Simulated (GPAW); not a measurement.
Consider LiAg (Pm-3m).

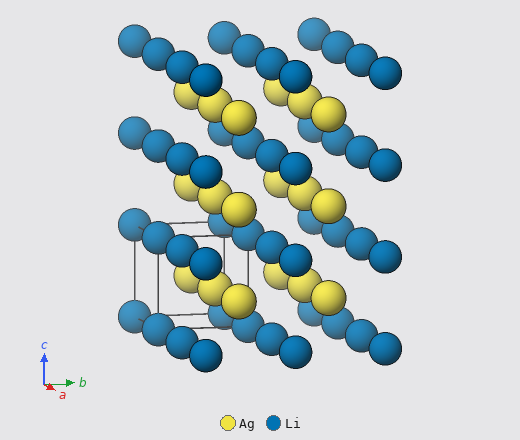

The structure (silver yellow, lithium blue). 3×2×3 cells are drawn. Some periodic images of atoms are drawn too.

```
Ag Li
1.0
     3.16800    0.00000    0.00000
     0.00000    3.16800    0.00000
     0.00000    0.00000    3.16800
Ag Li
1 1
Direct
  0.50000 0.50000 0.50000
  0.00000 0.00000 0.00000
```

Absorber: atom 1, with 8 Li at 2.74 Å and 6 Ag at 3.17 Å (cube and octahedron, as in bcc, site symmetry m-3m). Method: GPAW, LDA, excited-electron core hole (neutral cell), 8-atom cell with 5.5 Å between holes, 6×6×6 k points, dipole transitions, Gaussian full width 2.4 eV up to 4 eV, rising linearly to 3.5 eV at 25 eV.

**Question.** Where do the maxima of the Ag L₃ edge fall?

Main maxima up to 30 eV above the zero (height): 6.6 eV (1.66), 14.0 eV (1.07) and 21.0 eV (1.47). At an L edge the dipole rule selects empty d and s states; the absorber's d shell is nominally full, so the onset shows only d character mixed into the empty bands. 

The Ag L₃ spectrum (energy from the lowest empty level; intensity scaled to a mean of 1 over the first 20 eV):

| E (eV) | intensity |
| --- | --- |
| -2.0 | 0.01 |
| -0.5 | 0.17 |
| 1.0 | 0.44 |
| 2.5 | 0.53 |
| 4.0 | 0.73 |
| 5.5 | 1.31 |
| 7.0 | 1.63 |
| 8.5 | 1.17 |
| 10.0 | 1.01 |
| 11.5 | 0.97 |
| 13.0 | 1.02 |
| 14.5 | 1.05 |
| 16.0 | 0.90 |
| 17.5 | 0.96 |
| 19.0 | 1.30 |
| 20.5 | 1.46 |
| 22.0 | 1.46 |
| 23.5 | 1.43 |
| 25.0 | 1.40 |
| 26.5 | 1.37 |
| 28.0 | 1.35 |
| 29.5 | 1.42 |
| 31.0 | 1.43 |

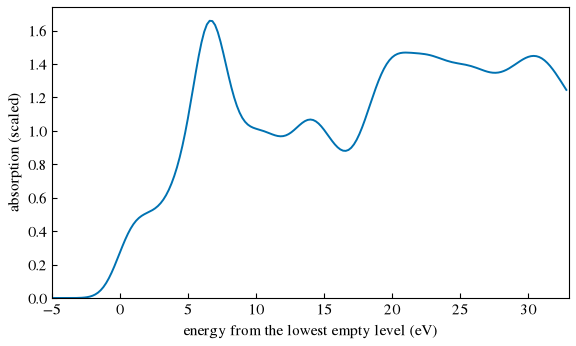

The Ag L₃ edge.

Only the L₃ part is meant: spin–orbit coupling of the core level isn't computed and the L₂ copy isn't added. The script folds with a Gaussian, whereas the core hole's own line is a Lorentzian, so the onset is too steep and the first peak too high. The holes are only 5.5 Å apart, so the shape is probably not converged with cell size; no larger cell was run here. Lifetime broadening is put in by hand, and intensities beyond about 20 eV depend on it and on the partial waves. The structure is a published determination, not relaxed.

What the underlying runs cost (GPAW, LDA, LiAg, cutoff 500 eV), all on 4 MPI ranks of Intel Xeon Platinum 8488C (Sapphire Rapids), shared host:

| run | atoms | k-mesh | spectrum's k-mesh | empty bands | core hole | wall time |
| --- | --- | --- | --- | --- | --- | --- |
| SCF | 2 | 8×8×8 | – | – | – | 6 s |
| core-level spectrum | 8 | 6×6×6 | 6×6×6 | 79 | XCH | 54 s |

[Banner, clock and machine lines of the logs are left out without a mark of their own.]

[Logs are printed without paths, hosts, clocks, repeated set-up lines and the standing remarks that a program may print on its own settings, such as how far it seeks lower states.]

[Hosts, paths, dates, database ids (printed as entryN), source tags and the programs' standing remarks are cut or masked in the printed files.]

[Lists of maxima count a maximum above −3 eV only where it reaches 4 % of the highest in the window and stands out from its surroundings by 2 % of it (1.5 % where it reaches 55 %); shoulders and weaker maxima are passed over, and of the rest the first, up to two pre-edge ones and the few strongest are named.]
